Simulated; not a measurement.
# Al2O3 (R-3c): the host for defect calculations

Aim: the runs on the perfect crystal Al2O3 (R-3c) that a defect calculation needs first.

Program: an electronic-structure code. Level of theory: plane-wave PAW DFT, PBEsol; single point of the host's primitive cell on a dense mesh; PAW set soft_1, in the first sound run; inputs show where later runs differ. Results are calculated unless marked as measured.

## 1. The starting structure

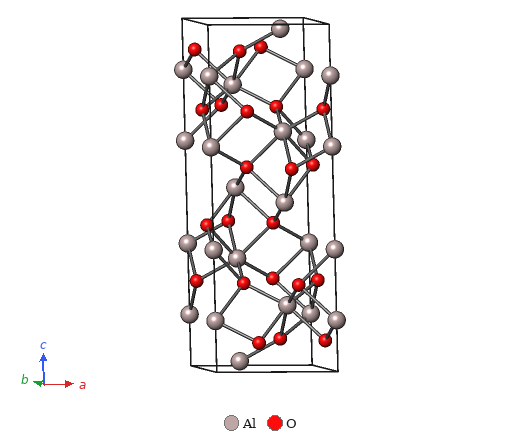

The cell as given, slightly off an axis (aluminium light grey, oxygen red). This picture shows the conventional cell, with its axes. Some periodic images of atoms are drawn too.

## 2. Primitive cell on a dense mesh

A dense mesh gives the host's converged energy, against which the supercell's sampling is tested.

Input file dense/input.yaml:

```yaml
crystal:
  lattice:
    - [2.4582522435, 1.4192725945, 4.4677512111]
    - [-2.4582522435, 1.4192725945, 4.4677512111]
    - [0.0, -2.838545189, 4.4677512111]
  atoms:
    - { symbol: Al, position: [0.6479531978, 0.6479531978, 0.6479531978] }
    - { symbol: Al, position: [0.8520468022, 0.8520468022, 0.8520468022] }
    - { symbol: Al, position: [0.1479531978, 0.1479531978, 0.1479531978] }
    - { symbol: Al, position: [0.3520468022, 0.3520468022, 0.3520468022] }
    - { symbol: O, position: [0.4441683055, 0.0558316945, 0.75] }
    - { symbol: O, position: [0.9441683055, 0.25, 0.5558316945] }
    - { symbol: O, position: [0.0558316945, 0.75, 0.4441683055] }
    - { symbol: O, position: [0.75, 0.4441683055, 0.0558316945] }
    - { symbol: O, position: [0.25, 0.5558316945, 0.9441683055] }
    - { symbol: O, position: [0.5558316945, 0.9441683055, 0.25] }
basis:
  ecutwfc: 420
  xc_grid: 2
hamiltonian:
  xc: pbesol
  pseudopotentials: { kind: paw, paw: { folder: soft_1 }, xc_functional: pbe }
kpoints:
  mp_grid: { grid: [7, 7, 7] }
scf:
  occupations: { method: fermi_dirac, width: 0.01 }
  max_iter: 80
```

Launch:

```console
dft run input.yaml --threads 4 --pin off --max-ram 7536MiB --backend cpu --events-out ev --progress --plain --runs-dir out
```

Numbers of over 12 decimals in the logs are rounded to 6 here.

The log of the run:

```text
Engine: dft, aarch64-unknown-linux-gnu
Pseudopotentials: kind: paw
Pseudopotential: Al, paw, valence charge 3, recommended cutoff 420 eV (normal), soft_1/Al.paw
Pseudopotential: O, paw, valence charge 6, recommended cutoff 420 eV (normal), soft_1/O.paw
Functional definition: PBEsol
  exchange = pbesol_x
  correlation = pbesol_c
Crystal: 10 atoms, lattice volume = 93.526 Å³
Basis set: ecut = 420 eV, 1839 PW (Γ), exchange–correlation on 72×72×72 points (8 copies of the dense FFT grid, shifted against one another)
Bands: 34, of which v1, the nominal top of the filled ones, is band 24 counted from 1 (23 counted from 0)
Symmetry: 12 space group operations
Space group: R-3c (ITA 167), of the structure as read, at distance tolerance 4.5e-5 Å
k-points: 44 of 343
Non-local potential: Al, projectors of the file, l = 0: 2, l = 1: 2, l = 2: 1
Non-local potential: O, projectors of the file, l = 0: 2, l = 1: 2, l = 2: 1
PAW form: soft (Blöchl's): semilocal exchange-correlation on the pseudo side does not see the compensation charge
PAW frozen core: Al, regenerated for the run's functional, and the local potential with it (the file was generated under x = pbe(κ = 0.804, μ = 0.219515), c = pbe(β = 0.066725))
PAW frozen core: O, regenerated for the run's functional, and the local potential with it (the file was generated under x = pbe(κ = 0.804, μ = 0.219515), c = pbe(β = 0.066725))
PAW one-centre angular grid: Al, 110 points (default); XC on 64 Gauss nodes
PAW one-centre angular grid: O, 110 points (default); XC on 64 Gauss nodes
Initial density: superposition of atomic densities (chi_scale 0.1, normalization cell, long waves kept (reshape's long-wave potential 0.00 eV rms))
Initial wavefunctions: pseudopotential atomic-orbital guess
Functional: x = pbesol(κ = 0.804, μ = 0.123457), c = pbesol(β = 0.046)
SCF iter   1: F=—  HF=-5481.233745 eV  |F-HF|=—  |Δ(HF+E_count)|=         —  Δρ=1.05e-1  dr2=1.04e1  ethr=3.10e-3  ⟨swp⟩=6.8  Hψ=7204  notcnv=0  defer=5
preconditioner: auto → Resta (q_TF=auto, 2.441 Å⁻¹)  ε∞=3.4  [insulator: Δε(μ)=5.928 eV  Ē_g=17.154 eV  σ=0.010 eV  W_gap=1.00  n_scr=20 (ndim 8)  ℏωp=26.6 eV  f_vac=0.000  D(μ)=0.00/eV (n_scr^D=0)  ε∞_Penn≈3.4]
SCF iter   2: F=—  HF=-5478.582823 eV  |F-HF|=—  |Δ(HF+E_count)|=    2.65e0  Δρ=4.05e-2  dr2=7.17e-1  ethr=3.10e-3  ⟨swp⟩=2.8  Hψ=3261  notcnv=0  defer=176
SCF iter   3: F=—  HF=-5478.449847 eV  |F-HF|=—  |Δ(HF+E_count)|=   1.33e-1  Δρ=1.98e-2  dr2=2.22e-1  ethr=1.49e-3  ⟨swp⟩=2.0  Hψ=1580  notcnv=0  defer=176
SCF iter   4: F=—  HF=-5478.413796 eV  |F-HF|=—  |Δ(HF+E_count)|=   3.61e-2  Δρ=1.28e-3  dr2=7.37e-4  ethr=4.62e-4  ⟨swp⟩=3.0  Hψ=2329  notcnv=0  defer=176
SCF iter   5: F=—  HF=-5478.414562 eV  |F-HF|=—  |Δ(HF+E_count)|=   7.66e-4  Δρ=1.53e-4  dr2=2.75e-5  ethr=1.54e-6  ⟨swp⟩=2.0  Hψ=2347  notcnv=0  defer=88
automatic band count: iteration 5 solves 32 bands in place of 34: the levels show a gap, and the empty bands left out lie too high to hold charge; the band table lists the bands solved (type scf.n_extra_bands for more)
SCF iter   6: F=—  HF=-5478.414593 eV  |F-HF|=—  |Δ(HF+E_count)|=   3.11e-5  Δρ=4.26e-5  dr2=2.20e-6  ethr=5.73e-8  ⟨swp⟩=2.7  Hψ=2665  notcnv=0  defer=88
SCF iter   7: F=-5478.414594 eV  HF=-5478.414594 eV  |F-HF|=4.99e-9  |Δ(HF+E_count)|=   1.12e-6  Δρ=4.96e-6  dr2=1.84e-8  ethr=2.08e-10  ⟨swp⟩=1.5  Hψ=4224  notcnv=0
SCF 1 converged in 7 iterations: F = -5478.414594 eV  dr2 = 1.84e-8
  greatest PAW one-centre occupation: 0.854 electrons in one spin orbital (limit 2), on the O atom at site 9 (counted from 0), in its partial waves of l = 0
SCF converged after 7 iterations
Free energy (F): -5478.414594 eV
Harris-Foulkes:  -5478.414594 eV  (|F-HF|=4.99e-9)
Internal energy: -5478.414594 eV  (E = F + TS)
E sigma→0 (E₀):  -5478.414594 eV
Fermi energy:    8.912461 eV
--- Per-component energies (eV) ---
  E_band       = 16.508241
  E_kinetic    = 1118.599231
  E_local      = -2045.288940  (includes V_loc(G=0)·N_el)
  E_nonlocal   = 349.386002
  E_hartree    = 768.957777
  E_xc         = -579.929533
  E_vxc        = -670.341881  (∫ρ·V_xc dr)
  E_paw        = -2768.552602  (= ΣΔE_a)
  E_vpaw       = -273.764096  (= ΣTr[D̂ρ^β])
  E_aug_tail   = 0.004692  (compensation charges beyond the density's cutoff)
  E_ewald      = -2321.879505
  E_core_change = 0.288284  (= ΣΔE_core)
  E_smearing   = -0.000000  (= −TS)
  E_closure    = -0.000000  (closes the sum)
  Σ components = -5478.414594   (vs F -5478.414594, Δ=0.00e0)
```

Elapsed: 4 s, on 4 threads of Arm Neoverse V1, shared host; peak memory 0.38 GiB; 8.6 s of CPU time.

## 3. Self-consistent run

This step: plane-wave PAW DFT, PBEsol; single point of the defect-free supercell, a test of its k-points; PAW set soft_1.

System of this step: Al2O3 (R-3c). The cell holds 80 atoms: 32 Al and 48 O. Its edges and angles: a = 10.586 Å, b = 10.586 Å, c = 10.586 Å, α = 55.3°, β = 55.3°, γ = 55.3°.

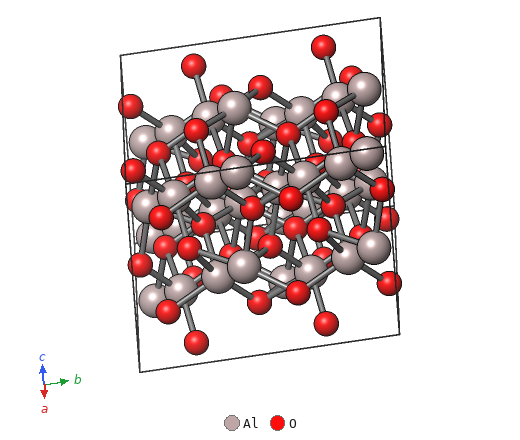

The cell of this step (aluminium light grey, oxygen red). Bonds to atoms that aren't drawn are left out.

Input file pristine.sampling/input.yaml:

```yaml
crystal:
  lattice:
    - [4.9165044869, 2.838545189, 8.9355024222]
    - [-4.9165044869, 2.838545189, 8.9355024222]
    - [0.0, -5.677090378, 8.9355024222]
  atoms:
    - { symbol: Al, position: [0.3239765989, 0.3239765989, 0.3239765989] }
    - { symbol: Al, position: [0.4260234011, 0.4260234011, 0.4260234011] }
    - { symbol: Al, position: [0.0739765989, 0.0739765989, 0.0739765989] }
    - { symbol: Al, position: [0.1760234011, 0.1760234011, 0.1760234011] }
    - { symbol: O, position: [0.2220841528, 0.0279158472, 0.375] }
    - { symbol: O, position: [0.4720841528, 0.125, 0.2779158472] }
    - { symbol: O, position: [0.0279158472, 0.375, 0.2220841528] }
    - { symbol: O, position: [0.375, 0.2220841528, 0.0279158472] }
    - { symbol: O, position: [0.125, 0.2779158472, 0.4720841528] }
    - { symbol: O, position: [0.2779158472, 0.4720841528, 0.125] }
    - { symbol: Al, position: [0.3239765989, 0.3239765989, 0.8239765989] }
    - { symbol: Al, position: [0.4260234011, 0.4260234011, 0.9260234011] }
    - { symbol: Al, position: [0.0739765989, 0.0739765989, 0.5739765989] }
    - { symbol: Al, position: [0.1760234011, 0.1760234011, 0.6760234011] }
    - { symbol: O, position: [0.2220841528, 0.0279158472, 0.875] }
    - { symbol: O, position: [0.4720841528, 0.125, 0.7779158473] }
    - { symbol: O, position: [0.0279158472, 0.375, 0.7220841528] }
    - { symbol: O, position: [0.375, 0.2220841528, 0.5279158472] }
    - { symbol: O, position: [0.125, 0.2779158472, 0.9720841528] }
    - { symbol: O, position: [0.2779158472, 0.4720841528, 0.625] }
    - { symbol: Al, position: [0.3239765989, 0.8239765989, 0.3239765989] }
    - { symbol: Al, position: [0.4260234011, 0.9260234011, 0.4260234011] }
    - { symbol: Al, position: [0.0739765989, 0.5739765989, 0.0739765989] }
    - { symbol: Al, position: [0.1760234011, 0.6760234011, 0.1760234011] }
    - { symbol: O, position: [0.2220841528, 0.5279158472, 0.375] }
    - { symbol: O, position: [0.4720841528, 0.625, 0.2779158472] }
    - { symbol: O, position: [0.0279158472, 0.875, 0.2220841528] }
    - { symbol: O, position: [0.375, 0.7220841528, 0.0279158472] }
    - { symbol: O, position: [0.125, 0.7779158473, 0.4720841528] }
    - { symbol: O, position: [0.2779158472, 0.9720841528, 0.125] }
    - { symbol: Al, position: [0.3239765989, 0.8239765989, 0.8239765989] }
    - { symbol: Al, position: [0.4260234011, 0.9260234011, 0.9260234011] }
    - { symbol: Al, position: [0.0739765989, 0.5739765989, 0.5739765989] }
    - { symbol: Al, position: [0.1760234011, 0.6760234011, 0.6760234011] }
    - { symbol: O, position: [0.2220841528, 0.5279158472, 0.875] }
    - { symbol: O, position: [0.4720841528, 0.625, 0.7779158473] }
    - { symbol: O, position: [0.0279158472, 0.875, 0.7220841528] }
    - { symbol: O, position: [0.375, 0.7220841528, 0.5279158472] }
    - { symbol: O, position: [0.125, 0.7779158473, 0.9720841528] }
    - { symbol: O, position: [0.2779158472, 0.9720841528, 0.625] }
    - { symbol: Al, position: [0.8239765989, 0.3239765989, 0.3239765989] }
    - { symbol: Al, position: [0.9260234011, 0.4260234011, 0.4260234011] }
    - { symbol: Al, position: [0.5739765989, 0.0739765989, 0.0739765989] }
    - { symbol: Al, position: [0.6760234011, 0.1760234011, 0.1760234011] }
    - { symbol: O, position: [0.7220841528, 0.0279158472, 0.375] }
    - { symbol: O, position: [0.9720841528, 0.125, 0.2779158472] }
    - { symbol: O, position: [0.5279158472, 0.375, 0.2220841528] }
    - { symbol: O, position: [0.875, 0.2220841528, 0.0279158472] }
    - { symbol: O, position: [0.625, 0.2779158472, 0.4720841528] }
    - { symbol: O, position: [0.7779158473, 0.4720841528, 0.125] }
    - { symbol: Al, position: [0.8239765989, 0.3239765989, 0.8239765989] }
    - { symbol: Al, position: [0.9260234011, 0.4260234011, 0.9260234011] }
    - { symbol: Al, position: [0.5739765989, 0.0739765989, 0.5739765989] }
    - { symbol: Al, position: [0.6760234011, 0.1760234011, 0.6760234011] }
    - { symbol: O, position: [0.7220841528, 0.0279158472, 0.875] }
    - { symbol: O, position: [0.9720841528, 0.125, 0.7779158473] }
    - { symbol: O, position: [0.5279158472, 0.375, 0.7220841528] }
    - { symbol: O, position: [0.875, 0.2220841528, 0.5279158472] }
    - { symbol: O, position: [0.625, 0.2779158472, 0.9720841528] }
    - { symbol: O, position: [0.7779158473, 0.4720841528, 0.625] }
    - { symbol: Al, position: [0.8239765989, 0.8239765989, 0.3239765989] }
    - { symbol: Al, position: [0.9260234011, 0.9260234011, 0.4260234011] }
    - { symbol: Al, position: [0.5739765989, 0.5739765989, 0.0739765989] }
    - { symbol: Al, position: [0.6760234011, 0.6760234011, 0.1760234011] }
    - { symbol: O, position: [0.7220841528, 0.5279158472, 0.375] }
    - { symbol: O, position: [0.9720841528, 0.625, 0.2779158472] }
    - { symbol: O, position: [0.5279158472, 0.875, 0.2220841528] }
    - { symbol: O, position: [0.875, 0.7220841528, 0.0279158472] }
    - { symbol: O, position: [0.625, 0.7779158473, 0.4720841528] }
    - { symbol: O, position: [0.7779158473, 0.9720841528, 0.125] }
    - { symbol: Al, position: [0.8239765989, 0.8239765989, 0.8239765989] }
    - { symbol: Al, position: [0.9260234011, 0.9260234011, 0.9260234011] }
    - { symbol: Al, position: [0.5739765989, 0.5739765989, 0.5739765989] }
    - { symbol: Al, position: [0.6760234011, 0.6760234011, 0.6760234011] }
    - { symbol: O, position: [0.7220841528, 0.5279158472, 0.875] }
    - { symbol: O, position: [0.9720841528, 0.625, 0.7779158473] }
    - { symbol: O, position: [0.5279158472, 0.875, 0.7220841528] }
    - { symbol: O, position: [0.875, 0.7220841528, 0.5279158472] }
    - { symbol: O, position: [0.625, 0.7779158473, 0.9720841528] }
    - { symbol: O, position: [0.7779158473, 0.9720841528, 0.625] }
basis:
  ecutwfc: 420
  xc_grid: 2
hamiltonian:
  xc: pbesol
  pseudopotentials: { kind: paw, paw: { folder: soft_1 }, xc_functional: pbe }
kpoints:
  mp_grid: { grid: [1, 1, 1], shift: [0.25, 0.25, 0.25] }
scf:
  occupations: { method: fermi_dirac, width: 0.01 }
  max_iter: 80
```

The log of the run:

```text
[...]
Crystal: 80 atoms, lattice volume = 748.208 Å³
Basis set: ecut = 420 eV, 14663 PW (Γ), exchange–correlation on 144×144×144 points (8 copies of the dense FFT grid, shifted against one another)
Bands: 272, of which v1, the nominal top of the filled ones, is band 192 counted from 1 (191 counted from 0)
Symmetry: 96 space group operations
[...]
k-points: 1
[...]
SCF iter   1: F=—  HF=-43849.682829 eV  |F-HF|=—  |Δ(HF+E_count)|=         —  Δρ=1.05e-1  dr2=8.39e1  ethr=3.10e-3  ⟨swp⟩=6.0  Hψ=1133  notcnv=0  defer=32
[...]
SCF iter   7: F=-43826.984190 eV  HF=-43826.984190 eV  |F-HF|=3.96e-8  |Δ(HF+E_count)|=   9.45e-6  Δρ=4.77e-6  dr2=1.30e-7  ethr=1.95e-10  ⟨swp⟩=2.0  Hψ=708  notcnv=0
SCF 1 converged in 7 iterations: F = -43826.984190 eV  dr2 = 1.30e-7
[...]
SCF converged after 7 iterations
Free energy (F): -43826.984190 eV
[...]
Internal energy: -43826.984190 eV  (E = F + TS)
E sigma→0 (E₀):  -43826.984190 eV
Fermi energy:    9.053042 eV
[...]
```

Wall time 6.9 s (4 threads); peak memory 1.4 GiB; 26 s of CPU time.

This step gave:

- energy over dense mesh: 0.004157 eV/atom

(Continued in part 2 of 3.)

[Logs are printed without paths, hosts, clocks, repeated set-up lines and the standing remarks that a program may print on its own settings, such as how far it seeks lower states.]

[Hosts, paths, dates, database ids (printed as entryN), source tags and the programs' standing remarks are cut or masked in the printed files.]

[Runs of the host that timed out are not shown.]

[For some hosts the program warned that the k-mesh of the response run may be too coarse for force constants and the static dielectric constant; such warnings are not always shown.]
